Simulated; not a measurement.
# Sr₂MnO₄: which moments are parallel?

Sr₂MnO₄, tetragonal, space group I4/mmm (No. 139). Collinear spins, PBEsol+U. Arrows show the moments; their direction in space is only a way to draw them. Other atoms are drawn small. Thin lines mark a cell that repeats in the calculation.

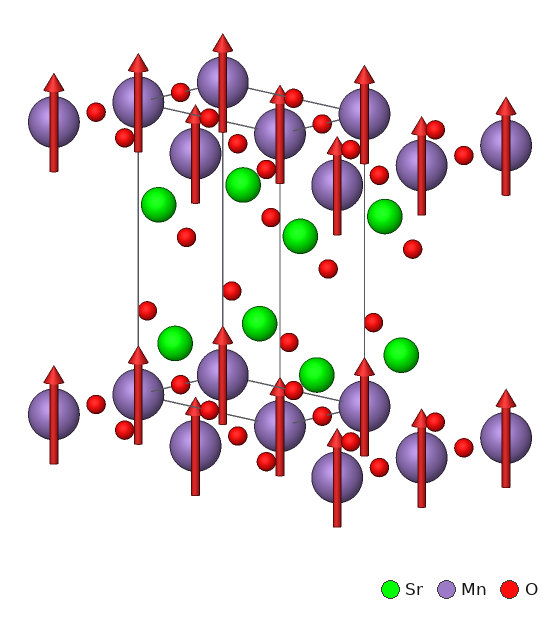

The Mn atoms carry 2.66 μB each, as the program attributes them to the atoms. The cell that ran holds one such atom, so the moments of all Mn atoms are parallel by construction. Whether this order is the lowest in energy takes runs of other orders to tell.

The run (SCF, PBEsol+U, spin-polarised, Sr2MnO4, 7 atoms, k-mesh 12×12×12, cutoff 420 eV) took 57 s on 4 threads of Arm Neoverse V1, shared host.
